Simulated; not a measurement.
# ZrHCl+ (doublet): one geometry, many settings

What do other methods and options give for ZrHCl+ (doublet) at this geometry, and how long do they take?

Program: an electronic-structure code, Gaussian basis. Level of theory: the settings change from run to run. These are calculated values, not measurements.

27 further runs of the same task are left out: 9 for a known fault of the program, 6 that didn't finish, 12 set aside as unsound or not needed.

### 1 What is computed

The geometry is a PBE0/def2-TZVP stationary point (not a proven minimum) of the parent state, kept for this charge and spin. No spin-orbit coupling is included. Elements past krypton take def2 core potentials.

3 atoms, charge 1, spin multiplicity 2.

Atoms are counted from 1 here; the program's logs count them from 0.

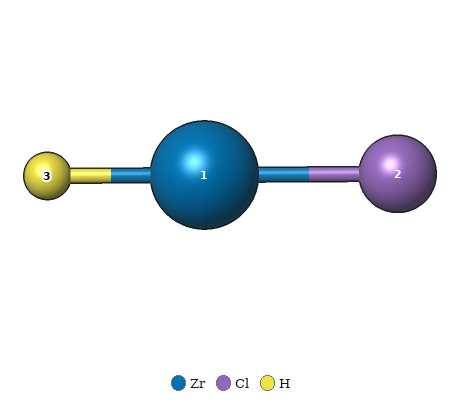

The geometry (zirconium blue, chlorine purple, hydrogen yellow); atoms are numbered from 1 in the order of the file.

### 2 HF/def2-SVP

in.yaml reads:

```yaml
crystal:
  periodic: [false, false, false]
  atoms:
    - {symbol: Zr, position_ang: [0.000000, 0.000000, 0.148733]}
    - {symbol: Cl, position_ang: [0.000000, 0.000000, -2.230367]}
    - {symbol: H, position_ang: [0.000000, 0.000000, 2.081633]}
basis:
  gaussian: {orbitals: def2-SVP, fitting: {mean_field: def2-universal-jkfit}}
total_charge: 1
magnetization: {spin_polarized: false, initial_magnetization: 1}
hamiltonian: {xc: hf}
scf: {lower_state_search: off}
output: {forces: true, orbitals: {seedname: orbitals}}
```

Started as:

```bash
$ dft run in.yaml --threads 1 --pin off --events-out ev --progress --plain --max-ram 2393MiB
```

What it wrote:

```text
Functional definition: HF
  name "HF"
  cite "Fock, Z. Phys. 61, 126 (1930) doi:10.1007/BF01340294"
  parent pbe
  exchange = exact_x
  correlation = 0
these checks for a lower state are left out or cut short: stability, starts, cluster_reference, orbital_swaps, neighbouring_geometries, increment
401 factors; integrals over basis functions are off by at most 3.2e-1 eV
mean field evaluation 1: about -13768.9883 eV, gradient 3.3e1 eV
mean field evaluation 2: about -13771.2258 eV, gradient 2.7e1 eV
mean field evaluation 4: about -13773.7031 eV, gradient 6.3e-1 eV
mean field evaluation 8: about -13773.7071 eV, gradient 5.5e-3 eV
mean field evaluation 16: about -13774.6874 eV, gradient 1.5e-2 eV
mean field -13774.68743517 eV, -506.2104264239 hartree, gradient 4.7e-6 eV, S^2 0.750000; 0 other end points of the search recorded, 0 dependent functions left out
the calculation of the forces begins
reference -13774.68743517 eV, -506.2104264239 hartree; 15, 14 occupied and 39, 40 virtual orbitals, 401 factors
Total energy: -13774.68743517 eV, -506.2104264239 hartree
Atom 0 at     0.000000     0.000000     0.148733 Å, force     0.000000     0.000000     0.116256 eV/Å
Atom 1 at     0.000000     0.000000    -2.230367 Å, force    -0.000000    -0.000000     0.408843 eV/Å
Atom 2 at     0.000000     0.000000     2.081633 Å, force     0.000000     0.000000    -0.525100 eV/Å
Dipole moment:    -0.000000    -0.000000     0.651925 e Å
Checks for a lower state left out: stability, starts, cluster_reference, orbital_swaps, neighbouring_geometries, increment
```

Run time: 0.33 s. Hardware: 1 thread of Arm Neoverse V2, shared host.

### 3 MP2 on UHF/def2-SVP

in.yaml reads:

```yaml
crystal:
  periodic: [false, false, false]
  atoms:
    - {symbol: Zr, position_ang: [0.000000, 0.000000, 0.148733]}
    - {symbol: Cl, position_ang: [0.000000, 0.000000, -2.230367]}
    - {symbol: H, position_ang: [0.000000, 0.000000, 2.081633]}
basis:
  gaussian: {orbitals: def2-SVP}
total_charge: 1
magnetization: {spin_polarized: true, initial_magnetization: 1}
correlation: {method: mp2, electrons: outside_noble_gas}
```

Launched as before.

What it wrote:

```text
Functional definition: HF
  name "HF"
  cite "Fock, Z. Phys. 61, 126 (1930) doi:10.1007/BF01340294"
  parent pbe
  exchange = exact_x
  correlation = 0
541 factors; integrals over basis functions are off by at most 1.4e-3 eV
mean field evaluation 1: about -13768.9424 eV, gradient 2.4e1 eV
mean field evaluation 2: about -13768.9893 eV, gradient 2.4e1 eV
mean field evaluation 4: about -13773.5830 eV, gradient 2.2e0 eV
mean field evaluation 8: about -13773.7550 eV, gradient 1.5e-1 eV
mean field evaluation 16: about -13773.7557 eV, gradient 4.5e-3 eV
mean field evaluation 32: about -13772.8845 eV, gradient 8.8e0 eV
mean field evaluation 64: about -13774.7395 eV, gradient 3.5e-1 eV
mean field evaluation 96: about -13769.6047 eV, gradient 1.0e1 eV
mean field evaluation 128: about -13770.4310 eV, gradient 1.0e0 eV
mean field evaluation 160: about -13773.5826 eV, gradient 2.3e-2 eV
mean field evaluation 192: about -13774.5462 eV, gradient 5.5e0 eV
mean field -13774.74432246 eV, -506.2125169933 hartree, gradient 2.9e-6 eV, S^2 0.754206; 13 other end points of the search recorded, 0 dependent functions left out
9 core orbitals not correlated: weight in the atoms' cores, before any rotation towards them, 0.995 or more for the frozen orbitals, at most 0.003 for the correlated occupied ones
reference -13774.74432246 eV, -506.2125169933 hartree; 6, 5 occupied and 39, 40 virtual orbitals, 541 factors
second order -4.93991686 eV of doubles, -0.00000000 eV of singles
Total energy: -13779.68423932 eV, -506.3940555897 hartree
```

Run time: 2.1 s. Hardware: 1 thread of Arm Neoverse V2, shared host.

From the report: ⟨S²⟩ of the determinant 0.754 (pure doublet: 0.75).

### 4 MP2 on UHF/def2-SVP

in.yaml, as its differences from that of step 3:

```diff
@@ -10,2 +10,2 @@
 magnetization: {spin_polarized: true, initial_magnetization: 1}
-correlation: {method: mp2, electrons: outside_noble_gas}
+correlation: {method: mp2, electrons: valence}
```

Same command.

What it wrote:

```text
Functional definition: HF
  name "HF"
  cite "Fock, Z. Phys. 61, 126 (1930) doi:10.1007/BF01340294"
  parent pbe
  exchange = exact_x
  correlation = 0
541 factors; integrals over basis functions are off by at most 1.4e-3 eV
mean field evaluation 1: about -13768.9424 eV, gradient 2.4e1 eV
mean field evaluation 2: about -13768.9893 eV, gradient 2.4e1 eV
mean field evaluation 4: about -13773.5830 eV, gradient 2.2e0 eV
mean field evaluation 8: about -13773.7550 eV, gradient 1.5e-1 eV
mean field evaluation 16: about -13773.7557 eV, gradient 4.5e-3 eV
mean field evaluation 32: about -13772.8845 eV, gradient 8.8e0 eV
mean field evaluation 64: about -13774.7395 eV, gradient 3.5e-1 eV
mean field evaluation 96: about -13769.6047 eV, gradient 1.0e1 eV
mean field evaluation 128: about -13770.4310 eV, gradient 1.0e0 eV
mean field evaluation 160: about -13773.5826 eV, gradient 2.3e-2 eV
mean field evaluation 192: about -13774.5462 eV, gradient 5.5e0 eV
mean field -13774.74432246 eV, -506.2125169933 hartree, gradient 2.9e-6 eV, S^2 0.754206; 13 other end points of the search recorded, 0 dependent functions left out
5 core orbitals not correlated: weight in the atoms' cores, before any rotation towards them, 1.000 or more for the frozen orbitals, at most 0.000 for the correlated occupied ones
reference -13774.74432246 eV, -506.2125169933 hartree; 10, 9 occupied and 39, 40 virtual orbitals, 541 factors
second order -8.15971465 eV of doubles, -0.00000000 eV of singles
Total energy: -13782.90403711 eV, -506.5123809759 hartree
```

Run time: 2.1 s. Hardware: 1 thread of Arm Neoverse V2, shared host.

From the report: ⟨S²⟩ of the determinant 0.754 (pure doublet: 0.75).

### 5 HF/def2-SVP

in.yaml, as its differences from that of step 4:

```diff
@@ -9,3 +9,4 @@
 total_charge: 1
-magnetization: {spin_polarized: true, initial_magnetization: 1}
-correlation: {method: mp2, electrons: valence}
+magnetization: {spin_polarized: false, initial_magnetization: 1}
+hamiltonian: {xc: hf}
+output: {orbitals: {seedname: orbitals}}
```

Same command.

What it wrote:

```text
Functional definition: HF
  name "HF"
  cite "Fock, Z. Phys. 61, 126 (1930) doi:10.1007/BF01340294"
  parent pbe
  exchange = exact_x
  correlation = 0
541 factors; integrals over basis functions are off by at most 1.4e-3 eV
mean field evaluation 1: about -13768.9408 eV, gradient 3.3e1 eV
mean field evaluation 2: about -13768.9874 eV, gradient 3.3e1 eV
mean field evaluation 4: about -13773.6322 eV, gradient 2.0e0 eV
mean field evaluation 8: about -13773.7071 eV, gradient 1.6e-1 eV
mean field evaluation 16: about -13773.7073 eV, gradient 7.1e-4 eV
mean field evaluation 32: about -13742.4963 eV, gradient 6.7e1 eV
mean field evaluation 64: about -13773.5104 eV, gradient 9.2e-1 eV
mean field evaluation 96: about -13768.3009 eV, gradient 1.5e1 eV
mean field evaluation 128: about -13773.7073 eV, gradient 1.1e-2 eV
mean field -13774.68757148 eV, -506.2104314333 hartree, gradient 1.1e-5 eV, S^2 0.750000; 3 other end points of the search recorded, 0 dependent functions left out
reference -13774.68757148 eV, -506.2104314333 hartree; 15, 14 occupied and 39, 40 virtual orbitals, 541 factors
Total energy: -13774.68757148 eV, -506.2104314333 hartree
```

Run time: 0.99 s. Hardware: 1 thread of Arm Neoverse V2, shared host.

### 6 BCCD(T) on ROHF/def2-mTZVP

in.yaml, as its differences from that of step 5:

```diff
@@ -7,6 +7,5 @@
 basis:
-  gaussian: {orbitals: def2-SVP}
+  gaussian: {orbitals: def2-mTZVP}
 total_charge: 1
 magnetization: {spin_polarized: false, initial_magnetization: 1}
-hamiltonian: {xc: hf}
-output: {orbitals: {seedname: orbitals}}
+correlation: {method: bccd_t, electrons: outside_noble_gas}
```

The command is unchanged.

What it wrote:

```text
Functional definition: HF
  name "HF"
  cite "Fock, Z. Phys. 61, 126 (1930) doi:10.1007/BF01340294"
  parent pbe
  exchange = exact_x
  correlation = 0
611 factors; integrals over basis functions are off by at most 2.7e-4 eV
mean field evaluation 1: about -13772.8695 eV, gradient 3.5e1 eV
mean field evaluation 2: about -13772.9106 eV, gradient 3.4e1 eV
mean field evaluation 4: about -13777.7063 eV, gradient 1.9e0 eV
mean field evaluation 8: about -13777.7809 eV, gradient 1.7e-1 eV
mean field evaluation 16: about -13777.7813 eV, gradient 5.5e-3 eV
mean field evaluation 32: about -13777.6647 eV, gradient 1.9e0 eV
mean field evaluation 64: about -13778.7647 eV, gradient 1.5e-3 eV
mean field evaluation 96: about -13778.6703 eV, gradient 1.4e0 eV
mean field evaluation 128: about -13773.9083 eV, gradient 1.3e0 eV
mean field evaluation 160: about -13777.7281 eV, gradient 7.5e-1 eV
mean field evaluation 192: about -13778.7647 eV, gradient 4.2e-3 eV
mean field evaluation 224: about -13775.3288 eV, gradient 9.7e0 eV
mean field evaluation 256: about -13775.3114 eV, gradient 3.6e0 eV
mean field evaluation 288: about -13770.0230 eV, gradient 3.4e1 eV
mean field evaluation 320: about -13777.5650 eV, gradient 1.3e0 eV
mean field evaluation 352: about -13773.7521 eV, gradient 3.6e0 eV
mean field evaluation 384: about -13773.7509 eV, gradient 3.6e0 eV
mean field evaluation 416: about -13773.9564 eV, gradient 6.5e-1 eV
mean field evaluation 448: about -13772.6683 eV, gradient 6.1e-1 eV
mean field evaluation 480: about -13772.0854 eV, gradient 5.4e0 eV
mean field evaluation 512: about -13771.4960 eV, gradient 1.1e1 eV
mean field evaluation 544: about -13772.0411 eV, gradient 7.0e-3 eV
mean field evaluation 576: about -13774.8439 eV, gradient 8.7e0 eV
mean field evaluation 608: about -13770.4750 eV, gradient 1.1e1 eV
mean field evaluation 640: about -13771.0532 eV, gradient 1.1e0 eV
mean field evaluation 672: about -13774.8406 eV, gradient 6.2e-1 eV
mean field evaluation 704: about -13777.5672 eV, gradient 2.9e0 eV
mean field evaluation 736: about -13773.9345 eV, gradient 1.1e-2 eV
mean field evaluation 768: about -13775.6922 eV, gradient 7.5e-3 eV
mean field evaluation 800: about -13778.7647 eV, gradient 2.1e-3 eV
mean field evaluation 832: about -13777.5080 eV, gradient 5.2e0 eV
mean field evaluation 864: about -13775.6887 eV, gradient 7.9e-1 eV
mean field evaluation 896: about -13773.9323 eV, gradient 3.9e-3 eV
mean field -13778.76471625 eV, -506.3602637402 hartree, gradient 1.4e-6 eV, S^2 0.750000; 15 other end points of the search recorded, 0 dependent functions left out
mean field evaluation 928: about -13777.8261 eV, gradient 4.2e-4 eV
mean field evaluation 960: about -13777.8216 eV, gradient 5.9e-1 eV
mean field evaluation 992: about -13778.4605 eV, gradient 3.8e0 eV
determinant -13778.76471625 eV, -506.3602637402 hartree, with singles and doubles -13784.05482662 eV, -506.5546717103 hartree
determinant -13777.78129538 eV, -506.3241236895 hartree, with singles and doubles -13783.30421981 eV, -506.5270874190 hartree
determinant -13777.62958465 eV, -506.3185484230 hartree, with singles and doubles -13782.98694376 eV, -506.5154277392 hartree
determinant -13775.69215530 eV, -506.2473492077 hartree, with singles and doubles -13781.05904147 eV, -506.4445786369 hartree
determinant -13775.33216595 eV, -506.2341198432 hartree, with singles and doubles -13781.13514634 eV, -506.4473754391 hartree
9 core orbitals not correlated: weight in the atoms' cores, before any rotation towards them, 0.995 or more for the frozen orbitals, at most 0.003 for the correlated occupied ones
reference -13778.76471625 eV, -506.3602637402 hartree; 6, 5 occupied and 43, 44 virtual orbitals, 611 factors
second order -4.84089794 eV of doubles, -0.00216827 eV of singles
cycle   1  -5.27006580 eV  change   -1.6e-1 eV  update   2.4e-2
cycle   2  -5.28991517 eV  change   -2.0e-2 eV  update   7.3e-3
cycle   3  -5.28934922 eV  change    5.7e-4 eV  update   4.0e-3
cycle   4  -5.29222636 eV  change   -2.9e-3 eV  update   2.1e-3
cycle   5  -5.29233270 eV  change   -1.1e-4 eV  update   1.3e-3
cycle   6  -5.29259866 eV  change   -2.7e-4 eV  update   6.0e-4
cycle   7  -5.29261043 eV  change   -1.2e-5 eV  update   2.7e-4
cycle   8  -5.29274549 eV  change   -1.4e-4 eV  update   1.4e-4
cycle   9  -5.29275279 eV  change   -7.3e-6 eV  update   7.0e-5
cycle  10  -5.29275448 eV  change   -1.7e-6 eV  update   3.7e-5
cycle  11  -5.29275760 eV  change   -3.1e-6 eV  update   2.4e-5
cycle  12  -5.29275034 eV  change    7.3e-6 eV  update   1.7e-5
cycle  13  -5.29275539 eV  change   -5.0e-6 eV  update   1.1e-5
perturbative correction -0.19146376 eV, -0.0070361633 hartree
Total energy: -13784.24893540 eV, -506.5618050765 hartree
```

It took 8 s on 1 thread of Arm Neoverse V2, shared host.

From the report: correlation -5.4842 eV; largest double amplitude 0.05.

### 7 The runs in one table

| level | correlated | functions | energy (eV) | time |
| --- | --- | --- | --- | --- |
| HF/def2-SVP |  | 54 | -13774.6874 | 0.33 s |
| MP2 on UHF/def2-SVP | outside noble gas | 54 | -13779.6842 | 2.1 s |
| MP2 on UHF/def2-SVP | valence | 54 | -13782.9040 | 2.1 s |
| HF/def2-SVP |  | 54 | -13774.6876 | 0.99 s |
| BCCD(T) on ROHF/def2-mTZVP | outside noble gas | 58 | -13784.2489 | 8 s |

### 8 Outcome

```
quantity                            value
    runs                                5
quickest              HF/def2-SVP, 0.33 s
 slowest  BCCD(T) on ROHF/def2-mTZVP, 8 s
```

**Reading.** Total energies in different bases, with other cores or another treatment of relativity can't be set against each other. BCCD(T) on ROHF/def2-mTZVP took 24 times as long as HF/def2-SVP; the jobs differ in more than the method.
